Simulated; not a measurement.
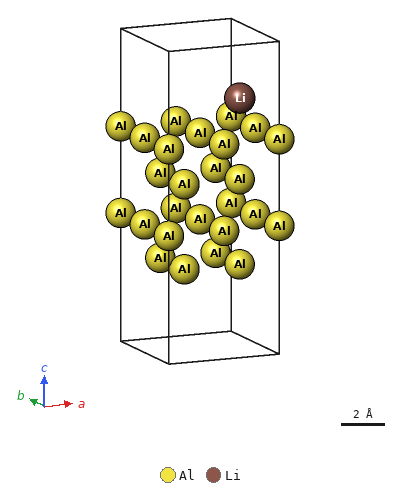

The starting structure (spheres-only view of the cell of the calculation, with the vacuum cut short, seen slightly off an axis). An atom can appear more than once, as a periodic image.

Geometry relaxation of LiAl16 (part 1 of 2)

The run: geometry relaxation of LiAl16 (slab, 17 atoms in the cell). Method and program: DFT PBE+D3(BJ), scalar-relativistic, plane waves, PAW, no spin polarisation.

The structure derives from an entry of the Crystallography Open Database. The input holds or restrains some coordinates. Forces given for the steps count only the free coordinates. It belongs to a series of runs on one base structure; here: Li at the far end of a hop.

Input:
```yaml
crystal:
  lattice:
    - [5.6324246406, 0.0, 0.0]
    - [0.0, 5.6324246406, 0.0]
    - [0.0, 0.0, 24.9740884869]
  atoms:
    - { symbol: Al, position: [0.25, 0.25, 0.3403527622] }
    - { symbol: Al, position: [0.25, 0.75, 0.3403527622] }
    - { symbol: Al, position: [0.75, 0.25, 0.3403527622] }
    - { symbol: Al, position: [0.75, 0.75, 0.3403527622] }
    - { symbol: Al, position: [0.5, 0.5, 0.4200899198] }
    - { symbol: Al, position: [0.5, 0.0, 0.4200899198] }
    - { symbol: Al, position: [0.0, 0.5, 0.4200899198] }
    - { symbol: Al, position: [0.0, 0.0, 0.4200899198] }
    - { symbol: Al, position: [0.75, 0.75, 0.5031613066] }
    - { symbol: Al, position: [0.75, 0.25, 0.5031613066] }
    - { symbol: Al, position: [0.25, 0.75, 0.5031613066] }
    - { symbol: Al, position: [0.25, 0.25, 0.5031613066] }
    - { symbol: Al, position: [0.0, 0.0, 0.5857962821] }
    - { symbol: Al, position: [0.0, 0.5, 0.5857962821] }
    - { symbol: Al, position: [0.5, 0.0, 0.5857962821] }
    - { symbol: Al, position: [0.5, 0.5, 0.5857962821] }
    - { symbol: Li, position: [0.7509964024, 0.2499761588, 0.6584149096] }
basis:
  ecutwfc: 420
kpoints:
  mp_grid: { grid: [5, 5, 1] }
hamiltonian:
  xc: pbe
  dispersion: d3bj
scf:
  occupations: { method: gaussian, width: 0.1 }
output:
  forces: true
  eigenvalues: true
  write_density: true
  write_potential: true
  elf: true
  volumetric_format: npy
relax:
  adjacent_minimum: "off"
  f_tol: 0.02
  max_steps: 70
  constraints: [{ sites: [0, 1, 2, 3, 4, 5, 6, 7] }]
efield:
  axis: 3
  dipole_correction: true
  ramp_width: 0.04
```

Hardware: 4 threads of Intel Xeon (Granite Rapids), 32 GiB of memory available, shared host.

Run as:
```bash
dft run input.yaml --threads 4 --pin off --max-ram 10240MiB --backend cpu --events-out ev --progress --plain --runs-dir out
```

Output:
```
Engine: dft, x86_64-unknown-linux-gnu
Pseudopotentials: kind: paw
Pseudopotential: Al, paw, valence charge 3, recommended cutoff 420 eV (normal), Al.paw
Pseudopotential: Li, paw, valence charge 3, recommended cutoff 420 eV (normal), Li.paw
Functional definition: PBE
  parameter kappa = 0.804
  parameter beta = 0.06672455060314922
  exchange = pbe_x(kappa = kappa, mu = beta*pi^2/3)
  correlation = pbe_c(beta = beta)
Crystal: 17 atoms, lattice volume = 792.283 Å³
Basis set: ecut = 420 eV, 15487 PW (Γ), exchange–correlation on 80×80×360 points (8 copies of the dense FFT grid, shifted against one another)
Bands: 43, of which v1, the nominal top of the filled ones, is band 26 counted from 1 (25 counted from 0)
Symmetry: 1 space group operations
Space group: P1 (ITA 1), of the structure as read, at distance tolerance 9.3e-5 Å
k-points: 13 of 25 (time reversal used)
Non-local potential: Al, projectors of the file, l = 0: 2, l = 1: 2, l = 2: 1
Non-local potential: Li, projectors of the file, l = 0: 3, l = 1: 2, l = 2: 1
PAW form: soft (Blöchl's): semilocal exchange-correlation on the pseudo side does not see the compensation charge
PAW one-centre angular grid: Al, 110 points (default); XC on 64 Gauss nodes
PAW one-centre angular grid: Li, 110 points (default); XC on 64 Gauss nodes
Initial density: superposition of atomic densities (neutral atoms: chi_scale 0, normalization atom), corrected by the library's trained network
Initial wavefunctions: pseudopotential atomic-orbital guess
Functional: x = pbe(κ = 0.804, μ = 0.2195149727645171), c = pbe(β = 0.06672455060314922)
SCF iter   1: F=—  HF=-8805.487460 eV  |F-HF|=—  |Δ(HF+E_count)|=         —  Δρ=1.27e-3  dr2=7.31e-2  ethr=1.77e-3  p=0.261 e·Å  D=5.96e-2 V/Å  ΔV_dip=-1.49 eV  dr2_dipole=8.17e-3  V_vac-E_F(+/−)=2.69/4.18 eV  ⟨swp⟩=18.2  Hψ=4430  notcnv=0  defer=2
efield: sawtooth ramp at fractional position 0.9794 (placed from the atoms, in the widest stretch of the axis that holds none; the zero of the levels goes with the place), width 0.0400; the density the first Hamiltonian is built on has a dipole p = 0.261 e·Å; the dipole correction subtracts the counter field D = 5.96e-2 V/Å, which shifts the + side's vacuum level by -1.49 eV against the − side's; the planar-averaged density in the ramp window peaks in size at 5.6e-6 e/Å³
preconditioner: auto → LDOS  [metal: Δε(μ)=0.047 eV  Ē_g=6.180 eV  σ=0.100 eV  W_gap=0.26  n_scr=76 (ndim 8)  ℏωp=9.2 eV  f_vac=0.536  D(μ)=7.48/eV (n_scr^D=30)  β→1.0]
SCF iter   2: F=—  HF=-8805.487872 eV  |F-HF|=—  |Δ(HF+E_count)|=   4.11e-4  Δρ=4.57e-4  dr2=3.20e-3  ethr=1.43e-4  p=0.327 e·Å  D=7.48e-2 V/Å  ΔV_dip=-1.87 eV  dr2_dipole=2.07e-5  V_vac-E_F(+/−)=2.45/4.32 eV  ⟨swp⟩=2.7  Hψ=1030  notcnv=0  defer=60
SCF iter   3: F=—  HF=-8805.488998 eV  |F-HF|=—  |Δ(HF+E_count)|=   1.13e-3  Δρ=1.76e-4  dr2=1.12e-3  ethr=6.27e-6  p=0.329 e·Å  D=7.51e-2 V/Å  ΔV_dip=-1.88 eV  dr2_dipole=9.64e-5  V_vac-E_F(+/−)=2.43/4.31 eV  ⟨swp⟩=2.1  Hψ=803  notcnv=0  defer=60
SCF iter   4: F=—  HF=-8805.488893 eV  |F-HF|=—  |Δ(HF+E_count)|=   1.05e-4  Δρ=4.48e-5  dr2=6.12e-5  ethr=2.20e-6  p=0.327 e·Å  D=7.46e-2 V/Å  ΔV_dip=-1.86 eV  dr2_dipole=4.52e-7  V_vac-E_F(+/−)=2.44/4.30 eV  ⟨swp⟩=2.6  Hψ=760  notcnv=0  defer=60
iter 5 did not close the SCF: its close was put off for the readings that it lacked (scf_convergence_deferred on its scf_iter line)
SCF iter   5: F=-8805.488898 eV  HF=-8805.488898 eV  |F-HF|=5.50e-7  |Δ(HF+E_count)|=   4.92e-6  Δρ=1.12e-5  dr2=3.46e-6  ethr=1.20e-7  p=0.327 e·Å  D=7.46e-2 V/Å  ΔV_dip=-1.86 eV  dr2_dipole=7.71e-8  V_vac-E_F(+/−)=2.44/4.30 eV  ⟨swp⟩=2.4  Hψ=771  notcnv=0  defer=60
SCF iter   6: F=-8805.488900 eV  HF=-8805.488899 eV  |F-HF|=1.05e-7  |Δ(HF+E_count)|=   1.34e-6  Δρ=3.03e-6  dr2=2.32e-7  ethr=6.79e-9  p=0.327 e·Å  D=7.46e-2 V/Å  ΔV_dip=-1.86 eV  dr2_dipole=2.86e-9  V_vac-E_F(+/−)=2.44/4.30 eV  ⟨swp⟩=26.4  Hψ=5972  notcnv=0
SCF 1 converged in 6 iterations: F = -8805.488900 eV  dr2 = 2.32e-7
  greatest PAW one-centre occupation: 1.000 electrons in one spin orbital (limit 2), on the Li atom at site 16 (counted from 0), in its partial waves of l = 0
relax step   1: F+E_penalty+E_count = -8805.48889960 eV  Δ(F+E_penalty+E_count) = +0.000e0 eV  max|allowed force component| = 1.142e-1 eV/Å  Δτ_max = 0.0000 Å  (6 SCF iters, dr2 threshold 1.00e-5 eV, accepted)
Initial density: handed on by an earlier stage of this run
Initial wavefunctions: those handed on with the density
iter 1 solved again at ethr=3.23e-5 eV; its pass at ethr=3.10e-3 eV (dr2=1.65e-2 eV) is discarded
SCF iter   1: F=—  HF=-8805.499084 eV  |F-HF|=—  |Δ(HF+E_count)|=         —  Δρ=6.51e-4  dr2=1.71e-2  ethr=3.23e-5  p=0.327 e·Å  D=7.46e-2 V/Å  ΔV_dip=-1.86 eV  dr2_dipole=4.31e-4  V_vac-E_F(+/−)=2.45/4.31 eV  ⟨swp⟩=1.0  Hψ=1538  notcnv=0  defer=111
efield: sawtooth ramp at fractional position 0.9794 (handed on by an earlier solve), width 0.0400; the density the first Hamiltonian is built on has a dipole p = 0.327 e·Å; the dipole correction subtracts the counter field D = 7.46e-2 V/Å, which shifts the + side's vacuum level by -1.86 eV against the − side's; the planar-averaged density in the ramp window peaks in size at 5.7e-8 e/Å³
preconditioner: auto → LDOS  [metal: Δε(μ)=0.030 eV  Ē_g=6.170 eV  σ=0.100 eV  W_gap=0.17  n_scr=76 (ndim 8)  ℏωp=9.2 eV  f_vac=0.537  D(μ)=8.12/eV (n_scr^D=38)  β→1.0]
SCF iter   2: F=—  HF=-8805.495031 eV  |F-HF|=—  |Δ(HF+E_count)|=   4.05e-3  Δρ=4.61e-4  dr2=7.36e-3  ethr=3.23e-5  p=0.334 e·Å  D=7.64e-2 V/Å  ΔV_dip=-1.91 eV  dr2_dipole=1.51e-3  V_vac-E_F(+/−)=2.40/4.31 eV  ⟨swp⟩=2.3  Hψ=732  notcnv=0  defer=111
SCF iter   3: F=—  HF=-8805.494911 eV  |F-HF|=—  |Δ(HF+E_count)|=   1.20e-4  Δρ=9.12e-5  dr2=2.77e-4  ethr=1.44e-5  p=0.333 e·Å  D=7.60e-2 V/Å  ΔV_dip=-1.90 eV  dr2_dipole=6.21e-5  V_vac-E_F(+/−)=2.41/4.30 eV  ⟨swp⟩=2.2  Hψ=684  notcnv=0  defer=111
SCF iter   4: F=—  HF=-8805.495605 eV  |F-HF|=—  |Δ(HF+E_count)|=   6.94e-4  Δρ=2.48e-5  dr2=2.43e-5  ethr=5.43e-7  p=0.333 e·Å  D=7.60e-2 V/Å  ΔV_dip=-1.90 eV  dr2_dipole=2.50e-6  V_vac-E_F(+/−)=2.41/4.30 eV  ⟨swp⟩=2.0  Hψ=782  notcnv=0  defer=111
SCF iter   5: F=—  HF=-8805.495605 eV  |F-HF|=—  |Δ(HF+E_count)|=   3.86e-7  Δρ=6.32e-6  dr2=2.29e-6  ethr=4.76e-8  p=0.333 e·Å  D=7.60e-2 V/Å  ΔV_dip=-1.90 eV  dr2_dipole=6.15e-7  V_vac-E_F(+/−)=2.41/4.30 eV  ⟨swp⟩=2.5  Hψ=720  notcnv=0  defer=111
SCF iter   6: F=-8805.495605 eV  HF=-8805.495605 eV  |F-HF|=5.53e-8  |Δ(HF+E_count)|=   1.39e-7  Δρ=1.59e-6  dr2=5.17e-8  ethr=1.60e-9  p=0.333 e·Å  D=7.60e-2 V/Å  ΔV_dip=-1.90 eV  dr2_dipole=7.53e-9  V_vac-E_F(+/−)=2.41/4.30 eV  ⟨swp⟩=24.6  Hψ=5514  notcnv=0
SCF 2 converged in 6 iterations: F = -8805.495605 eV  dr2 = 5.17e-8
relax step   2: F+E_penalty+E_count = -8805.49560537 eV  Δ(F+E_penalty+E_count) = -6.706e-3 eV  max|allowed force component| = 4.903e-2 eV/Å  Δτ_max = 0.0246 Å  (6 SCF iters, dr2 threshold 8.15e-7 eV, accepted)
SCF iter   1: F=—  HF=-8805.495620 eV  |F-HF|=—  |Δ(HF+E_count)|=         —  Δρ=1.62e-4  dr2=1.27e-3  ethr=4.44e-5  p=0.333 e·Å  D=7.60e-2 V/Å  ΔV_dip=-1.90 eV  dr2_dipole=3.80e-4  V_vac-E_F(+/−)=2.41/4.30 eV  ⟨swp⟩=2.3  Hψ=1023  notcnv=0  defer=61
efield: sawtooth ramp at fractional position 0.9794 (handed on by an earlier solve), width 0.0400; the density the first Hamiltonian is built on has a dipole p = 0.333 e·Å; the dipole correction subtracts the counter field D = 7.60e-2 V/Å, which shifts the + side's vacuum level by -1.90 eV against the − side's; the planar-averaged density in the ramp window peaks in size at 1.0e-7 e/Å³
preconditioner: auto → LDOS  [metal: Δε(μ)=0.037 eV  Ē_g=6.173 eV  σ=0.100 eV  W_gap=0.21  n_scr=76 (ndim 8)  ℏωp=9.2 eV  f_vac=0.538  D(μ)=7.95/eV (n_scr^D=38)  β→1.0]
SCF iter   2: F=—  HF=-8805.495504 eV  |F-HF|=—  |Δ(HF+E_count)|=   1.16e-4  Δρ=9.73e-5  dr2=3.76e-4  ethr=2.49e-6  p=0.326 e·Å  D=7.45e-2 V/Å  ΔV_dip=-1.86 eV  dr2_dipole=9.02e-5  V_vac-E_F(+/−)=2.44/4.30 eV  ⟨swp⟩=2.2  Hψ=860  notcnv=0  defer=65
SCF iter   3: F=—  HF=-8805.495508 eV  |F-HF|=—  |Δ(HF+E_count)|=   4.23e-6  Δρ=1.55e-5  dr2=4.51e-6  ethr=7.37e-7  p=0.327 e·Å  D=7.47e-2 V/Å  ΔV_dip=-1.87 eV  dr2_dipole=2.87e-7  V_vac-E_F(+/−)=2.44/4.30 eV  ⟨swp⟩=2.2  Hψ=654  notcnv=0  defer=65
SCF iter   4: F=—  HF=-8805.496182 eV  |F-HF|=—  |Δ(HF+E_count)|=   6.74e-4  Δρ=4.26e-6  dr2=3.11e-7  ethr=8.83e-9  p=0.327 e·Å  D=7.46e-2 V/Å  ΔV_dip=-1.86 eV  dr2_dipole=1.83e-8  V_vac-E_F(+/−)=2.44/4.30 eV  ⟨swp⟩=3.5  Hψ=1067  notcnv=0  defer=65
SCF iter   5: F=-8805.496183 eV  HF=-8805.496183 eV  |F-HF|=1.35e-8  |Δ(HF+E_count)|=   3.82e-7  Δρ=1.02e-6  dr2=3.10e-8  ethr=1.96e-10  p=0.327 e·Å  D=7.46e-2 V/Å  ΔV_dip=-1.86 eV  dr2_dipole=6.12e-9  V_vac-E_F(+/−)=2.44/4.30 eV  ⟨swp⟩=23.0  Hψ=5032  notcnv=0
SCF 3 converged in 5 iterations: F = -8805.496183 eV  dr2 = 3.10e-8
relax step   3: F+E_penalty+E_count = -8805.49618262 eV  Δ(F+E_penalty+E_count) = -5.773e-4 eV  max|allowed force component| = 6.729e-3 eV/Å  Δτ_max = 0.0183 Å  (5 SCF iters, accepted)
```

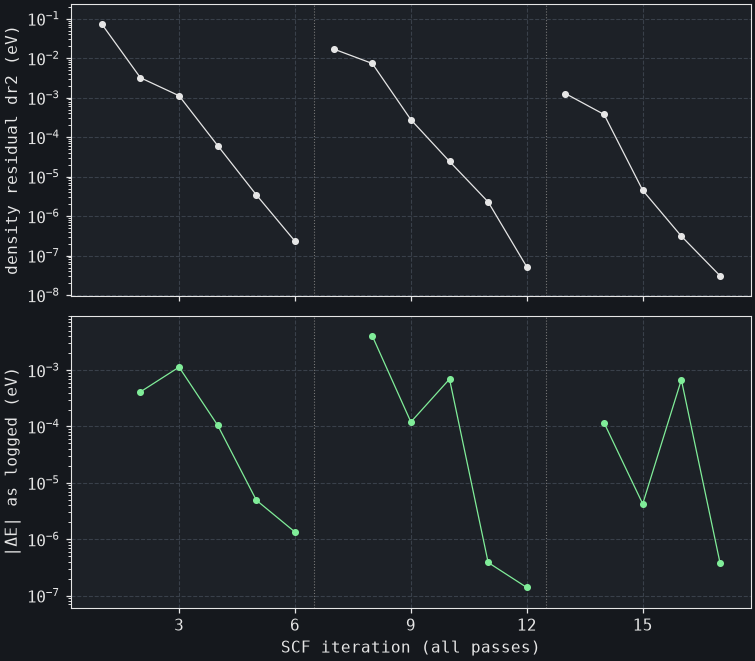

Convergence of the self-consistent field: density residual dr2 and size of the energy change against the SCF iteration. The dotted lines part the SCF passes of the relaxation: geometry steps, rejected trials and re-solves on a re-selected basis. The passes take 6, 6 and 5 iterations.

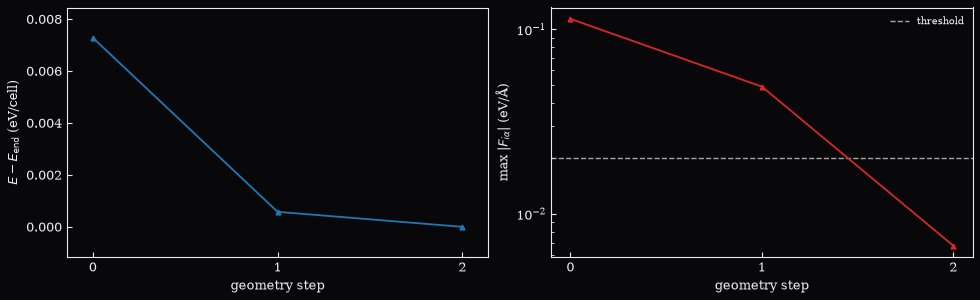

Progress of the restrained relaxation, step by step (the first geometry is step 0 here and step 1 in the log).

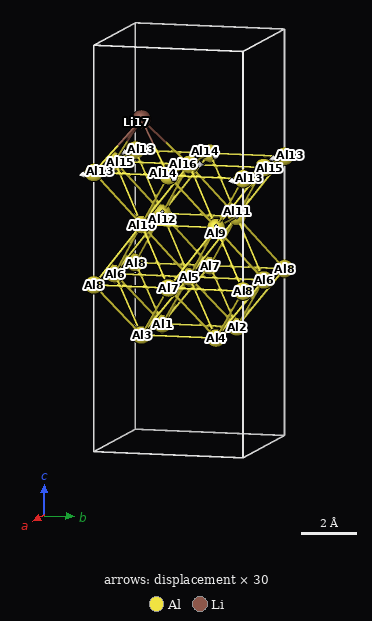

The starting structure with the displacements as white arrows, magnified 30 times (ball-and-stick view of the cell of the calculation, with the vacuum cut short, seen slightly off an axis). Over 2 geometry steps the energy falls by 7.3 meV per cell of the calculation. The largest force component goes from 0.11 to 0.0067 eV/Å. The largest moves, 0.023 Å, are those of Al13, Al14, Al15 and Al16. Largest moves by element: Al 0.023 Å, Li 0.005 Å. The cell stays as it was. Among the contacts that change: Al13–Al14 2.816 → 2.848 Å, Al13–Li17 2.690 → 2.711 Å, Al15–Li17 2.696 → 2.712 Å, Al11–Al13 2.868 → 2.854 Å. (Atoms are counted from 1 in the order of the input.)

```
WARN: The output density's exchange-correlation potential varies sharply where the density is thin. Do not read a vacuum level from v_tot or v_xc, or from such a field of the output density. On a cell that repeats whose density bears no net charge and no dipole along the vacuum's axis use v_es (v_loc + v_h of the components); under efield.dipole_correction with no amplitude use v_es + v_field, which holds any external_charges[].barrier, or the levels of the report's work_function block, which leave it out; under a non-zero efield.amplitude the vacuum is tilted and has no level; on a cell that repeats and bears such a dipole with no correction it is tilted too, and efield.dipole_correction with no amplitude gives each side of its ramp a level where efield: is served; in a cell that repeats whose density bears a net charge (total_charge, or a fill off its count) it is curved and has none; of a slab under crystal.periodic whose density bears no net charge use v_es, which has a level on each side, short of where the two are joined; of another it falls or rises all the way out and has none; of a slab beside external_charges read slab_vacuum_level instead, which it has where they leave it neutral. The grid or the basis barely resolves most such structure, and the values can differ between equally converged runs; as a rule a tighter scf.convergence.dr2_threshold does not remove it. Where the density itself ripples (under the LDA too) a higher basis.ecutwfc lessens it. The files hold the spikes' plane waves up to the density's cutoff. Files: v_tot_of_output_density and the like, and their columns of v_z.tsv (output.write_potential); v_xc_of_output_density and the like, and their columns of v_comp_z.tsv (output.write_potential_components). Measured: with its Gaussian average of σ = 0.25 Å subtracted twice, the exchange-correlation potential is over 0.1 eV at 9 of the grid points where the equally averaged density (valence and model cores) is under 1e-3 e/Å³, and 0.106 eV at the most among them, at an averaged density of 2.8e-8 e/Å³. The input density's (outcome.potential() and, of a run that writes arrays, v_tot and v_xc) is over 0.1 eV, so measured, at 1 points of its own thin density, 0.102 eV at the most. See output.write_potential in the manual, Limitations
SCF converged after 5 iterations
Free energy (F): -8805.496183 eV
Harris-Foulkes:  -8805.496183 eV  (|F-HF|=1.35e-8)
Internal energy: -8805.456348 eV  (E = F + TS)
E sigma→0 (E₀):  -8805.476265 eV
Entropy (-TS):   -0.039835 eV (-2.343 meV/atom)
Fermi energy:    0.513707 eV
Dipole field:    D = 0.074698 V/Å  (p = 0.327060 e·Å, saw-weighted, corrected)
Work function:   Φ+ = 2.4381 eV   Φ− = 4.3036 eV
Levels:          The Fermi level and band energies are counted from a zero that moves with the ramp; work functions are not
```

Run time: the PBE+D3(BJ) relaxation behind this (17 atoms in its input) needed 22 s of wall time on 4 threads of Intel Xeon 6975P-C (Granite Rapids). The machine was shared, so the time is rough. The program was a development build.
